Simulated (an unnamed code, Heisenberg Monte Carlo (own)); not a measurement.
# MnSe in P6_3/mmc, not its usual structure: checking a spin model with pencil and paper

Given the computed couplings of MnSe in P6_3/mmc, not its usual structure, work out by hand what they imply, and check the program's own numbers.

Calculated with the unnamed code; r²SCAN with U = 2 eV on Mn d; plane-wave spin-polarised DFT, collinear, default PAW files, exchange couplings from one run's states.

In doubt: couplings from runs with rigid moments are approximate, which bears on exchange couplings and what follows from them; warnings of the run leave room for a lower electronic state (unnamed code), so energies may not be the lowest and differences between runs may mislead.

### 1. The structure

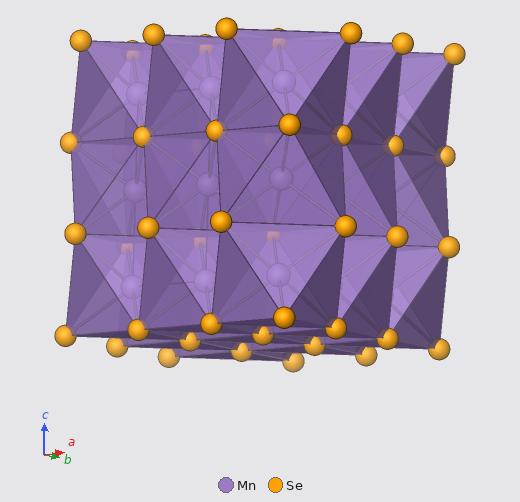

The starting structure, seen slightly off an axis (manganese light purple, selenium orange). 2×2×1 cells are drawn. Some periodic images of atoms are drawn too.

### 2. Given

input.yaml

```yaml
crystal:
  lattice:
    - [3.8593697997, 0.0, 0.0]
    - [-1.9296848998, 3.3423122891, 0.0]
    - [0.0, 0.0, 5.972411]
  atoms:
    - { symbol: Mn, position: [0.0, 0.0, 0.0], spin: 4.4 }
    - { symbol: Mn, position: [0.0, 0.0, 0.5], spin: -4.4 }
    - { symbol: Se, position: [0.66666667, 0.33333333, 0.25] }
    - { symbol: Se, position: [0.33333333, 0.66666667, 0.75] }
magnetization:
  spin_polarized: true
kpoints:
  mp_grid: { grid: [10, 10, 6] }
  band_path:
    path:
      - [0.0, 0.0, 0.0]
      - [0.5, 0.0, 0.0]
      - [0.3333333333, 0.3333333333, 0.0]
      - [0.0, 0.0, 0.0]
      - [0.0, 0.0, 0.5]
      - [0.5, 0.0, 0.5]
      - [0.3333333333, 0.3333333333, 0.5]
    npoints: 11
hamiltonian:
  xc: r2scan
  hubbard:
    sites: [{ species: Mn, l: d, u_eff: 2.0, starting_ns: occupation_matrices }]
scf:
  occupations: { method: fermi_dirac, width: 0.1 }
  lower_state_search: "off"
output:
  write_bands: true
  eigenstates:
    nscf_kmesh: { grid: [10, 10, 6] }
    top_band: c62
    exchange_couplings: { magnetic: [{ species: Mn }] }
checkpoint:
  read: ground.run
```

Command:

```sh
$ dft run input.yaml --threads 2 --pin off --max-ram 5120MiB --backend cpu --events-out ev --progress --plain --runs-dir out
```

Numbers of over 12 decimals in the logs are rounded to 6 here.

The program printed:

```text
[...]
k-point 1 ↑: bands = [... 27 lower, 9.4956, 10.0561, 10.4647, 10.4647, 13.6401, 13.9535, 13.9535, 14.6728, ... 8 higher]
  k-point 2 ↑: bands = [... 27 lower, 9.1652, 9.1652, 10.8606, 10.8606, 13.3536, 13.8659, 13.8659, 15.0046, ... 8 higher]
  k-point 71 ↓: bands = [... 27 lower, 7.4880, 7.6036, 10.1653, 10.2653, 13.9140, 14.3081, 14.5316, 14.9393, ... 8 higher]
Occupation matrices written to <dir>
[key lines of the parts left out:]
SCF converged after 16 iterations
Magnetization: 0.0000 μB (31.0000 up, 31.0000 down)
Free energy (F): -18767.046891 eV
Fermi energy:    11.935189 eV
```

Elapsed: 2 min, on 2 threads of Arm Neoverse V2, shared host; peak memory 1.3 GiB; 4 min of CPU time.

No rotation is typed; constrained moments failed or did not fit here, and the run fell back to rigid ones.

This run about the antiferromagnetic state, at rigid moments, gave the couplings below. The convention is E = −Σ J_ij e_i·e_j over ordered pairs of unit vectors, so every pair counts twice and J > 0 favours parallel moments. The Mn atoms that carry the moments see the same couplings, so one of them stands for all; s is +1 for neighbours whose moment is parallel in this state and −1 for opposed ones.

| distance (Å) | neighbours z | s | J (meV) |
| --- | --- | --- | --- |
| 2.99 | 2 | -1 | -18.8 |
| 3.86 | 6 | +1 | -0.599 |
| 4.88 | 12 | -1 | -2.98 |
| 5.97 | 2 | +1 | 0.093 |
| 6.68 | 6 | +1 | -0.0614 |

Shells beyond 6.68 Å are left out: from this cut on the running sum stays, over the next shells, within 2.5 % of the sum out to 11.8 Å, so closeness to the program's value is partly built in; the exercise shows the formula.

### 3. The molecular field

Replace the neighbours of one spin by their thermal mean, ⟨e_j⟩ = s_j m ẑ. Since each pair enters the energy twice, the spin feels E = −h e_z with h = 2 J₀ m and J₀ = Σ z s J. A classical unit vector in this field has m = L(h/k_BT), and the Langevin function starts as L(x) ≈ x/3. A solution with m ≠ 0 first appears where 2 J₀/(3 k_BT) = 1.

| distance (Å) | z × s × J | term (meV) | running J₀ (meV) | 2 J₀/3k_B (K) |
| --- | --- | --- | --- | --- |
| 2.99 | 2 × (-1) × (-18.8) | 37.6 | 37.6 | 291 |
| 3.86 | 6 × (+1) × (-0.599) | -3.59 | 34.0 | 263 |
| 4.88 | 12 × (-1) × (-2.98) | 35.8 | 69.8 | 540 |
| 5.97 | 2 × (+1) × (0.093) | 0.186 | 70.0 | 541 |
| 6.68 | 6 × (+1) × (-0.0614) | -0.368 | 69.6 | 538 |

With k_B = 0.08617 meV/K: T = 2 × 69.58 / (3 × 0.08617) = 538 K. The program, summing all shells, gives 527 K.

### 4. Energies of other orders

The energy of a collinear order is −Σ z s J a spin, with the signs s of that order. Summed by program over every pair out to 11.8 Å, against the free energies of self-consistent runs at a smearing of 0.1 eV (meV a magnetic atom, above «antiferro +−»; q in fractions of the reciprocal vectors of the smallest cell):

| typed order | from the couplings | self-consistent | largest moment (μB) |
| --- | --- | --- | --- |
| antiferro q=(0,1/2,0) +−−+ | 39.4 | 42.5 | 4.45 |
| antiferro q=(0,0,1/2) +−+− | 70.1 | 61.9 | 4.46 |
| antiferro q=(0,1/2,1/2) +−+− | 69.0 | 62.4 | 4.45 |
| antiferro q=(0,1/2,0) +−+− | 93.5 | 81.1 | 4.44 |
| ferro ++ | 153 | 146 | 4.52 |

### 5. Summary of results

| Property | Result |
| --- | --- |
| J₀ from the table | 69.6 meV |
| mean-field temperature by hand | 538 K |
| mean-field temperature of the program | 527 K |

The table gives J₀ = 69.6 meV and a mean-field temperature of 538 K, 2.1 % from the program's value. Summed by distance, the neighbours at 2.99 Å support the order most, with 37.6 meV. The negative terms, 2 of 5, work against the order and lower J₀ by 3.96 meV together. The couplings miss the energies of the other orders by up to 15 %; leaving out the last 1 Å of pairs moves the sums by up to 0.621 meV. Fluctuations lower the estimate: 361 K by Tyablikov, 360 K by Monte Carlo (own code), smoothed heat-capacity peak and 394 K by its susceptibility peak, against 527 K in mean field.

Caveats: In sibling runs with other settings (Hund's J and double counting; 2 of 2 at rigid moments) the mean-field temperature, where this order stays the lowest by its couplings, runs from 532 to 731 K. This exercise is set only for crystals whose listed pairs give the program's mean-field value within 4 %, so that agreement is no test of the method. Temperatures are for classical spins of fixed length. Couplings at rigid moments can miss size and sign. The cell is a computed entry of a database, at its computed volume; whether it is the phase that this substance takes at low temperature was not checked, so the results belong to this structure alone. The program's own search for lower states was off in the run that this rests on.

[Logs and program files are shortened in this print: banners, set-up blocks, solver, clock and traceback lines can be left out without a mark of their own.]

[Logs are printed without paths, hosts, clocks, repeated set-up lines and the standing remarks that a program may print on its own settings, such as how far it seeks lower states.]

[Hosts, paths, dates, database ids (printed as entryN), source tags and the programs' standing remarks are cut or masked in the printed files.]

[Where a cell is said to come from a database of computed structures, the database is the Materials Project.]
